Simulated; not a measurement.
# Meshes and cutoff for the phonons of NaCl (Pm-3m)

How do the frequencies of NaCl (Pm-3m) move with q mesh, k mesh and cutoff?

Calculated with an electronic-structure code; DFT PBEsol, scalar-relativistic, plane waves, PAW; PAW set soft_1.

### 1. Starting point

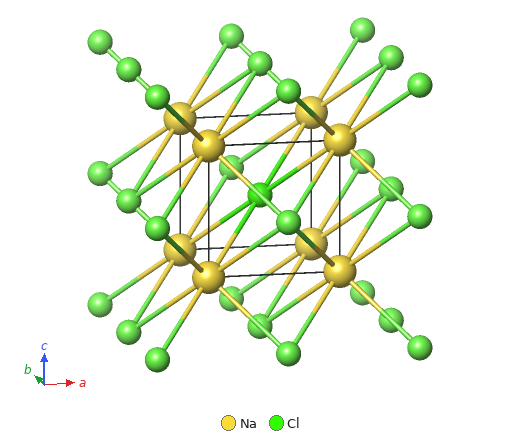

The cell as given, slightly off an axis (sodium yellow, chlorine green). Some periodic images of atoms are drawn too.

### 2. Relaxing to small forces for the phonons

Phonons need a cell at rest on their own settings, so the relaxation is repeated with tight tolerances on forces and stress, using the mesh and the filling of the phonon run that follows.

File input.yaml:

```yaml
crystal:
  lattice:
    - [3.4472981023, 0.0, 0.0]
    - [0.0, 3.4472981023, 0.0]
    - [0.0, 0.0, 3.4472981023]
  atoms:
    - { symbol: Na, position: [0.0, 0.0, 0.0] }
    - { symbol: Cl, position: [0.5, 0.5, 0.5] }
kpoints:
  mp_grid: { grid: [8, 8, 8] }
hamiltonian:
  xc: pbesol
  pseudopotentials: { kind: paw, paw: { folder: soft_1 }, xc_functional: pbe }
scf:
  occupations: { method: fixed }
output:
  forces: true
  stress: true
  eigenvalues: true
  write_density: true
  write_potential: true
  elf: true
  volumetric_format: npy
relax:
  adjacent_minimum: "off"
  f_tol: 0.001
  max_steps: 60
  cell: { stress_tol: 0.01 }
```

Launch:

```sh
$ dft run input.yaml --threads 4 --pin off --max-ram 10240MiB --backend cpu --events-out ev --progress --plain --runs-dir out
```

Numbers of over 12 decimals in the logs are rounded to 6 here.

Output:

```text
Engine: dft, aarch64-unknown-linux-gnu
Pseudopotentials: kind: paw
Pseudopotential: Na, paw, valence charge 9, recommended cutoff 420 eV (normal), soft_1/Na.paw
Pseudopotential: Cl, paw, valence charge 7, recommended cutoff 420 eV (normal), soft_1/Cl.paw
Functional definition: PBEsol
  exchange = pbesol_x
  correlation = pbesol_c
Crystal: 2 atoms, lattice volume = 40.967 Å³
[...]
--- Relaxed structure (1 steps of the walk, 1 accepted, 1 SCFs on fresh bases) ---
  F+E_penalty+E_count = -2540.01818887 eV   max|allowed force component| = 1.660e-30 eV/Å   (the final SCF, on the basis selected at the relaxed cell)
  cell:  # Å, volume = 40.9672 Å³
    - [3.4472981023, 0.0, 0.0]
    - [0.0, 3.4472981023, 0.0]
    - [0.0, 0.0, 3.4472981023]
  atoms:
    - { symbol: Na, position: [0.0, 0.0, 0.0] }
    - { symbol: Cl, position: [0.5, 0.5, 0.5] }
[key lines of the parts left out:]
SCF converged after 8 iterations
Free energy (F): -2540.018189 eV
Fermi energy:    2.651647 eV
P = ⅓ Tr σ = -0.0088 GPa (-0.088 kbar)
```

Wall time 0.82 s (4 threads of Arm Neoverse V2, shared host); peak memory 0.39 GiB.

Little changed from the start: no atom moved by 0.005 Å and no cell edge by 0.1 %.

This step gave:

```yaml
pressure: -0.008770 GPa
gap_on_the_k_mesh: 3.996 eV
volume_per_atom: 20.48 Å³
direct_gap_on_mesh: 4.537 eV
```

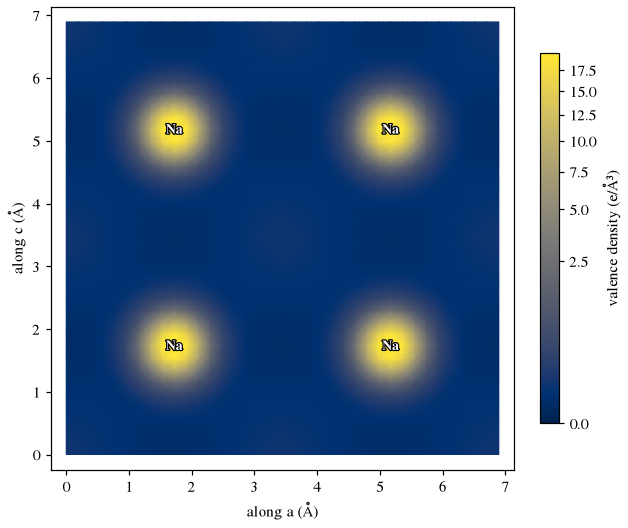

Valence density in the ac plane at fractional y = 0.000, with atoms of Na within 0.2 Å of it. It is the smooth field of the valence electrons, not physical close to the nuclei. The map starts off the cell's origin, so that atoms lie inside it. The colour scale is stretched toward low values.

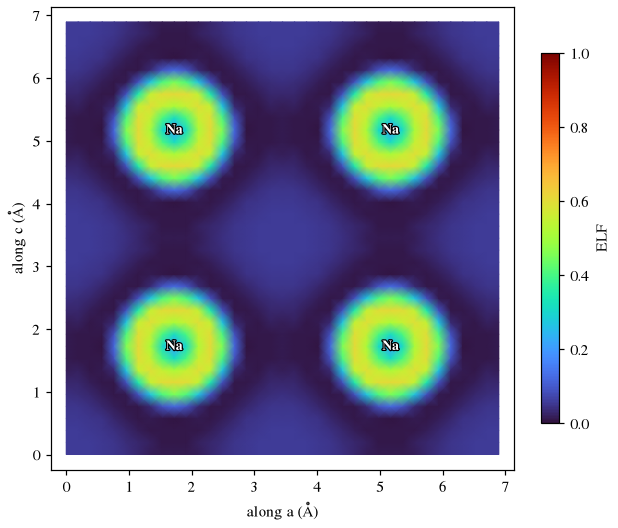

ELF in the ac plane at fractional y = 0.000, with atoms of Na within 0.2 Å of it. It is the smooth field of the valence electrons, not physical close to the nuclei. The map starts off the cell's origin, so that atoms lie inside it.

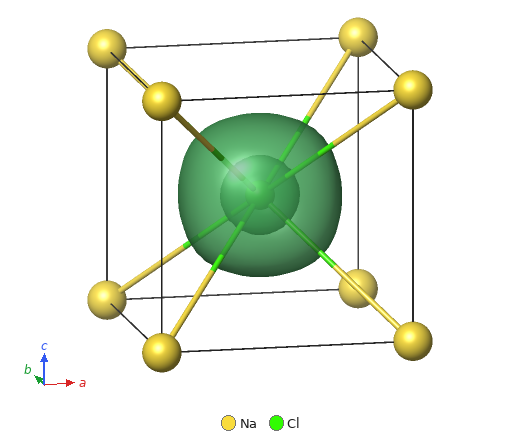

Surface of ELF = 0.79.

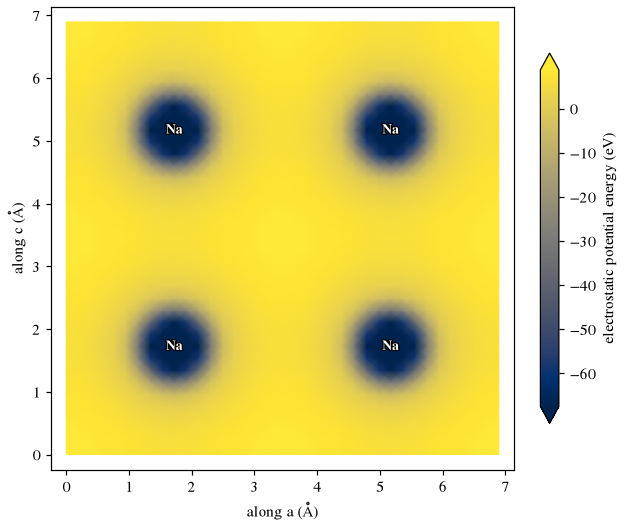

Electrostatic potential energy in the ac plane at fractional y = 0.000, with atoms of Na within 0.2 Å of it. With pseudopotentials it is smooth inside the atoms' cores, unlike the true potential. The map starts off the cell's origin, so that atoms lie inside it.

The forces vanish by symmetry and the pressure is -0.009 GPa, within the tolerances set. The cell now holds 20.48 Å³/atom.

### 3. Phonons on a q mesh

Stability and thermal properties need the whole zone. Linear response on a 4×4×4 q mesh gives force constants as far as a supercell of that size would, and the tensors from the zone-centre run are typed in so that the long-range dipole term is interpolated apart.

input.yaml, the sections that differ from step 2:

```yaml
output:
  eigenvalues: true
phonons:
  method: dfpt
  qmesh: [4, 4, 4]
  temperatures: { t_max: 1000, t_step: 50 }
  qpath:
    path:
      - [[0.0, 0.0, 0.0], [0.0, 0.5, 0.0], [0.5, 0.5, 0.0], [0.0, 0.0, 0.0], [0.5, 0.5, 0.5], [0.0, 0.5, 0.0]]
      - [[0.5, 0.5, 0.5], [0.5, 0.5, 0.0]]
    npoints: 10
  non_analytic_term:
    high_frequency_dielectric_tensor: [[2.7875, 0.0, 0.0], [0.0, 2.7875, 0.0], [0.0, 0.0, 2.7875]]
    born_effective_charges:
      - { species: Na, tensor: [[1.1779, 0.0, 0.0], [0.0, 1.1779, 0.0], [0.0, 0.0, 1.1779]] }
      - { species: Cl, tensor: [[-1.1779, 0.0, 0.0], [0.0, -1.1779, 0.0], [0.0, 0.0, -1.1779]] }
    source: "zone-centre run at this cell"
# crystal, kpoints, hamiltonian, scf: as in step 2
# relax: removed
```

Output:

```text
[...]
Crystal: 2 atoms, lattice volume = 40.967 Å³
Basis set: ecut = 420 eV, 799 PW (Γ), exchange–correlation on 48×48×48 points (8 copies of the dense FFT grid, shifted against one another)
Bands: 12, of which v1, the nominal top of the filled ones, is band 8 counted from 1 (7 counted from 0)
Symmetry: 48 space group operations
k-points: 35 of 512
[...]
SCF iter   1: F=—  HF=-2540.995507 eV  |F-HF|=—  |Δ(HF+E_count)|=         —  Δρ=7.63e-2  dr2=2.03e0  ethr=3.10e-3  ⟨swp⟩=4.3  Hψ=2424  notcnv=0  defer=54
[...]
SCF iter   8: F=-2540.018189 eV  HF=-2540.018189 eV  |F-HF|=4.55e-13  |Δ(HF+E_count)|=   2.19e-9  Δρ=1.96e-7  dr2=7.58e-12  ethr=1.00e-12  ⟨swp⟩=7.5  Hψ=3158  notcnv=0
SCF 1 converged in 8 iterations: F = -2540.018189 eV  dr2 = 7.58e-12
[...]
NSCF: frozen V_eff on 35 k-points
[...]
DFPT response loops at q = (0, 0, 0) (fractional): preconditioner auto → none (the input reference at scf.mixing.eps_inf says where Resta's filter doesn't serve); β = 0.50; Broyden in place of MSR1
[...]
SCF converged after 8 iterations
Free energy (F): -2540.018189 eV
[...]
Internal energy: -2540.018189 eV  (E = F + TS)
E sigma→0 (E₀):  -2540.018189 eV
Fermi energy:    2.651645 eV
[...]
--- Band table (eV; the first three rows and the last of 35) ---
  k-point 0: bands = [... 4 lower, -10.8880, 2.1111, 2.1111, 2.1111, 6.6478, 10.9384, 10.9384, 18.2944]
  k-point 1: bands = [... 4 lower, -10.8318, 1.5692, 2.1467, 2.1467, 7.1162, 11.1125, 11.3269, 16.9528]
  k-point 2: bands = [... 4 lower, -10.6906, 0.5529, 2.2352, 2.2352, 8.0303, 11.6185, 11.9843, 15.6086]
  k-point 34: bands = [... 4 lower, -9.8604, 0.6223, 0.6223, 0.6223, 9.5761, 9.5761, 9.5761, 14.7057]
--- Phonons (Γ-DFPT): 2 representative perturbations + reference (Σ response iterations 6) ---
  ASR residual: 2.662e-4 → 0.000e0 eV/Å²; symmetrization residual: 2.712e-6 eV/Å²
  ASR residual per site (eV/Å²): 1.08e-4 2.66e-4
  Γ frequencies (cm⁻¹): 0.00 0.00 0.00 97.78 97.78 97.78
--- Phonons (arbitrary-q DFPT): 10 irreducible q on the 4×4×4 mesh ---
  q = [0.0000, 0.0000, 0.0000] (star 1, of the zone-centre solve; hermiticity 1.11e-5, symmetrization 5.50e-12): -0.00 0.00 0.00 97.78 97.78 97.78
  q = [0.0000, 0.0000, 0.2500] (star 6, 4 solved perturbations in 640 linear systems a pass and spin channel, the states on 200 of 512 k-point pairs; hermiticity 1.61e-6, symmetrization 5.44e-13): -16.16 -16.16 84.64 84.64 129.04 230.12
[...]
q = [0.0000, 0.2500, -0.5000] (star 12, 6 solved perturbations on 200 of 512 k-point pairs; hermiticity 4.39e-7, symmetrization 1.52e-8): -55.01 64.52 110.68 127.64 177.44 184.44
[...]
sum rule: each row above includes the acoustic sum rule's correction from the zone centre's row sums; it moved no ω² by more than (1.43 cm⁻¹)²
  mesh force constants: q→R imaginary residual 1.07e-19; ASR residual 2.662e-4 → 0.000e0 eV/Å²; symmetrization residual 2.220e-15 eV/Å²
  interpolated dispersion: 63 rows × 6 modes
  density of states and harmonic sums: on the 20×20×20 q-mesh, interpolated from the force constants of a 4×4×4 supercell (with the dipole–dipole term of supplied tensors)
  largest difference from the sums on the solved wave vectors: F 1.10e-1 eV, S 1.43e-4 and C_V 3.46e-5 eV/K
  zero-point energy: 0.043404 eV/cell   skipped modes (ω ≤ 0): 126, of them read as no rigid motion or as one in doubt: 123 (3.626e-1 modes/cell left out, lowest -73.49 cm⁻¹)   left out of the sums: 6.05e-2 of the cell's modes: C_V's classical limit lies that fraction below 3 k_B per atom; for a crystal, a wire or a layer, F and S can be off by more, and a phonons.interpolated_qmesh denser along its periods is the remedy for the sampling
```

Run time: 43 s. Hardware: 4 threads; peak memory 0.75 GiB; 2.8 min of CPU time.

In the SCF lines HF is the Harris–Foulkes energy and dr2 the Hartree energy of the density residual, in eV; the loop may stop once dr2 is under the threshold and the program's other checks hold. Hψ counts applications of the Hamiltonian.

Numbers from this step:

| Property | Result |
| --- | --- |
| sum-rule residual before enforcement | 2.66e-4 eV/Å² |
| lowest frequency on the path | -73.49 cm⁻¹ |
| point group | m-3m |
| highest frequency on the path or at a solved wavevector | 230.3 cm⁻¹ |
| highest optical mode at the zone centre (no LO-TO term) | 97.78 cm⁻¹ |
| lowest optical zone-centre mode | 97.78 cm⁻¹ |
| lowest mode on the q mesh (acoustic modes at Γ apart) | -73.49 cm⁻¹ |

Frequencies (cm⁻¹) solved at each irreducible wavevector; negative means imaginary. Frequencies by wavevector, by row:

| q in reciprocal lattice units | star | mode 1 | mode 2 | mode 3 | mode 4 | mode 5 | mode 6 |
| --- | --- | --- | --- | --- | --- | --- | --- |
| 0 0 0 | 1 | 0 | 0 | 0 | 97.8 | 97.8 | 97.8 |
| 0 0 0.25 | 6 | -16.2 | -16.2 | 84.6 | 84.6 | 129 | 230.1 |
| 0 0 -0.5 | 3 | -28.9 | -28.9 | 70 | 70 | 193.6 | 219.7 |
| 0 0.25 0.25 | 12 | -37.6 | 74.3 | 110.1 | 121.9 | 138.2 | 196.1 |
| 0 0.25 -0.5 | 12 | -55 | 64.5 | 110.7 | 127.6 | 177.4 | 184.4 |
| 0 -0.5 -0.5 | 3 | -73.5 | 58.6 | 139.7 | 139.7 | 173.5 | 173.5 |
| 0.25 0.25 0.25 | 8 | 109.7 | 109.7 | 113.2 | 128.1 | 128.1 | 173.5 |
| 0.25 0.25 -0.5 | 12 | 109 | 110.1 | 115.3 | 121.2 | 158.9 | 176 |
| 0.25 -0.5 -0.5 | 6 | 108.1 | 108.7 | 140.4 | 140.4 | 166 | 166 |
| -0.5 -0.5 -0.5 | 1 | 141.3 | 141.3 | 141.3 | 157.3 | 157.3 | 157.3 |

Interpolated from a 4×4×4 q mesh, with the LO-TO term (at Γ the limit along the path; where Γ stands inside the path, tables give the limit on arrival). Phonon branches along the path, in cm⁻¹:

| point | branch 1 | branch 2 | branch 3 | branch 4 | branch 5 | branch 6 |
| --- | --- | --- | --- | --- | --- | --- |
| Γ | 0 | 0 | 0 | 98 | 98 | 229 |
| X | -29 | -29 | 70 | 70 | 194 | 220 |
| M | -74 | 59 | 140 | 140 | 174 | 174 |
| Γ | 0 | 0 | 0 | 98 | 98 | 229 |
| R | 141 | 141 | 141 | 157 | 157 | 157 |
| X | -29 | -29 | 70 | 70 | 194 | 220 |
| jump to R | 141 | 141 | 141 | 157 | 157 | 157 |
| M | -74 | 59 | 140 | 140 | 174 | 174 |

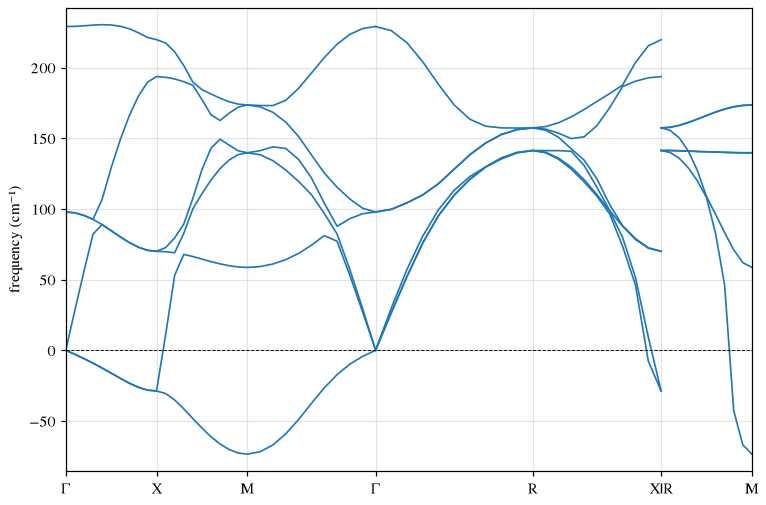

Phonon branches along the path.

Symmetry leaves 10 wavevectors to solve. The lowest mode among them, the acoustic zeros apart, lies at q = (0, -0.5, -0.5) and is imaginary, 73.5i cm⁻¹, so the energy falls along it.

### 4. Another q mesh, q mesh 2×2×2

The q mesh is changed to 2×2×2, to see how far the force constants must reach.

input.yaml, as its differences from that of step 3:

```diff
@@ -19,3 +19,3 @@
   method: dfpt
-  qmesh: [4, 4, 4]
+  qmesh: [2, 2, 2]
   temperatures: { t_max: 1000, t_step: 50 }
```

Output:

```text
[...]
Crystal: 2 atoms, lattice volume = 40.967 Å³
Basis set: ecut = 420 eV, 799 PW (Γ), exchange–correlation on 48×48×48 points (8 copies of the dense FFT grid, shifted against one another)
Bands: 12, of which v1, the nominal top of the filled ones, is band 8 counted from 1 (7 counted from 0)
Symmetry: 48 space group operations
k-points: 35 of 512
[...]
SCF iter   1: F=—  HF=-2540.995507 eV  |F-HF|=—  |Δ(HF+E_count)|=         —  Δρ=7.63e-2  dr2=2.03e0  ethr=3.10e-3  ⟨swp⟩=4.3  Hψ=2424  notcnv=0  defer=54
[...]
SCF iter   8: F=-2540.018189 eV  HF=-2540.018189 eV  |F-HF|=4.55e-13  |Δ(HF+E_count)|=   2.19e-9  Δρ=1.96e-7  dr2=7.58e-12  ethr=1.00e-12  ⟨swp⟩=7.5  Hψ=3158  notcnv=0
SCF 1 converged in 8 iterations: F = -2540.018189 eV  dr2 = 7.58e-12
[...]
SCF converged after 8 iterations
Free energy (F): -2540.018189 eV
[...]
Internal energy: -2540.018189 eV  (E = F + TS)
E sigma→0 (E₀):  -2540.018189 eV
Fermi energy:    2.651645 eV
[...]
--- Band table (eV; the first three rows and the last of 35) ---
  k-point 0: bands = [... 4 lower, -10.8880, 2.1111, 2.1111, 2.1111, 6.6478, 10.9384, 10.9384, 18.2944]
  k-point 1: bands = [... 4 lower, -10.8318, 1.5692, 2.1467, 2.1467, 7.1162, 11.1125, 11.3269, 16.9528]
  k-point 2: bands = [... 4 lower, -10.6906, 0.5529, 2.2352, 2.2352, 8.0303, 11.6185, 11.9843, 15.6086]
  k-point 34: bands = [... 4 lower, -9.8604, 0.6223, 0.6223, 0.6223, 9.5761, 9.5761, 9.5761, 14.7057]
[...]
ASR residual: 2.662e-4 → 0.000e0 eV/Å²; symmetrization residual: 2.712e-6 eV/Å²
  ASR residual per site (eV/Å²): 1.08e-4 2.66e-4
  Γ frequencies (cm⁻¹): 0.00 0.00 0.00 97.78 97.78 97.78
--- Phonons (arbitrary-q DFPT): 4 irreducible q on the 2×2×2 mesh ---
[...]
interpolated dispersion: 63 rows × 6 modes
[...]
```

The job ended after 9 s (4 threads; peak memory 0.58 GiB; 33 s of CPU time).

This step gave:

- highest frequency on the path or at a solved wavevector: 231.1 cm⁻¹

Frequencies (cm⁻¹) solved at each irreducible wavevector; negative means imaginary. Frequencies by wavevector, by row:

| q in reciprocal lattice units | star | mode 1 | mode 2 | mode 3 | mode 4 | mode 5 | mode 6 |
| --- | --- | --- | --- | --- | --- | --- | --- |
| 0 0 0 | 1 | 0 | 0 | 0 | 97.8 | 97.8 | 97.8 |
| 0 0 -0.5 | 3 | -28.9 | -28.9 | 70 | 70 | 193.6 | 219.7 |
| 0 -0.5 -0.5 | 3 | -73.5 | 58.6 | 139.7 | 139.7 | 173.5 | 173.5 |
| -0.5 -0.5 -0.5 | 1 | 141.3 | 141.3 | 141.3 | 157.3 | 157.3 | 157.3 |

Interpolated from a 2×2×2 q mesh, rough between the solved points, with the LO-TO term (at Γ the limit along the path; where Γ stands inside the path, tables give the limit on arrival). Phonon branches along the path, in cm⁻¹:

(Unchanged from step 3.)

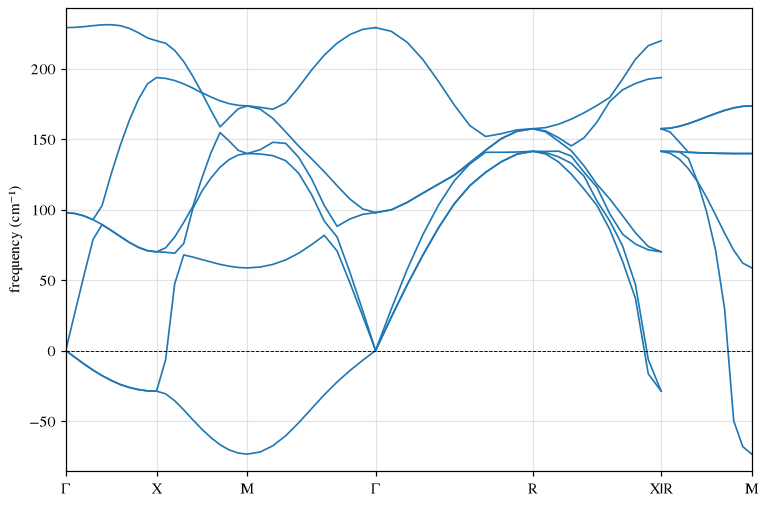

Phonon branches along the path.

The highest branch reaches 231 cm⁻¹ on this path, between Γ and X. A branch goes imaginary (drawn negative), down to -73.5 cm⁻¹ at M, so this structure is not a minimum of the harmonic energy.

### 5. Another q mesh, k-mesh 9×9×9, q mesh 3×3×3

The q mesh is changed to 3×3×3, to see how far the force constants must reach; the k mesh is 9×9×9, against 8×8×8 in the base run, so that the q mesh divides it.

input.yaml, as its differences from that of step 4:

```diff
@@ -9,3 +9,3 @@
 kpoints:
-  mp_grid: { grid: [8, 8, 8] }
+  mp_grid: { grid: [9, 9, 9] }
 hamiltonian:
@@ -19,3 +19,3 @@
   method: dfpt
-  qmesh: [2, 2, 2]
+  qmesh: [3, 3, 3]
   temperatures: { t_max: 1000, t_step: 50 }
```

Output:

```text
[...]
Crystal: 2 atoms, lattice volume = 40.967 Å³
Basis set: ecut = 420 eV, 799 PW (Γ), exchange–correlation on 48×48×48 points (8 copies of the dense FFT grid, shifted against one another)
Bands: 12, of which v1, the nominal top of the filled ones, is band 8 counted from 1 (7 counted from 0)
Symmetry: 48 space group operations
k-points: 35 of 729
[...]
k-point 34: bands = [... 4 lower, -9.8908, 0.6287, 0.6492, 0.6492, 9.5451, 9.7146, 9.7146, 15.0971]
[...]
ASR residual: 2.774e-4 → 0.000e0 eV/Å²; symmetrization residual: 2.767e-6 eV/Å²
  ASR residual per site (eV/Å²): 1.05e-4 2.77e-4
  Γ frequencies (cm⁻¹): 0.00 0.00 0.00 97.78 97.78 97.78
--- Phonons (arbitrary-q DFPT): 4 irreducible q on the 3×3×3 mesh ---
[...]
interpolated dispersion: 63 rows × 6 modes
[...]
[key lines of the parts left out:]
SCF converged after 8 iterations
Free energy (F): -2540.018206 eV
Fermi energy:    2.633387 eV
```

It took 21 s on 4 threads; peak memory 0.79 GiB; 79 s of CPU time.

Frequencies (cm⁻¹) solved at each irreducible wavevector; negative means imaginary. Frequencies by wavevector, by row:

| q in reciprocal lattice units | star | mode 1 | mode 2 | mode 3 | mode 4 | mode 5 | mode 6 |
| --- | --- | --- | --- | --- | --- | --- | --- |
| 0 0 0 | 1 | 0 | 0 | 0 | 97.8 | 97.8 | 97.8 |
| 0 0 0.3333 | 6 | -22.1 | -22.1 | 77.4 | 77.4 | 160.4 | 228.1 |
| 0 0.3333 0.3333 | 12 | -55.9 | 65.4 | 126.7 | 142.5 | 157.2 | 178.4 |
| 0.3333 0.3333 0.3333 | 8 | 126.4 | 126.4 | 128.9 | 144 | 144 | 158.3 |

(Continued in part 2 of 4.)

[Logs are printed without paths, hosts, clocks, repeated set-up lines and the standing remarks that a program may print on its own settings, such as how far it seeks lower states.]

[Hosts, paths, dates, database ids (printed as entryN), source tags and the programs' standing remarks are cut or masked in the printed files.]
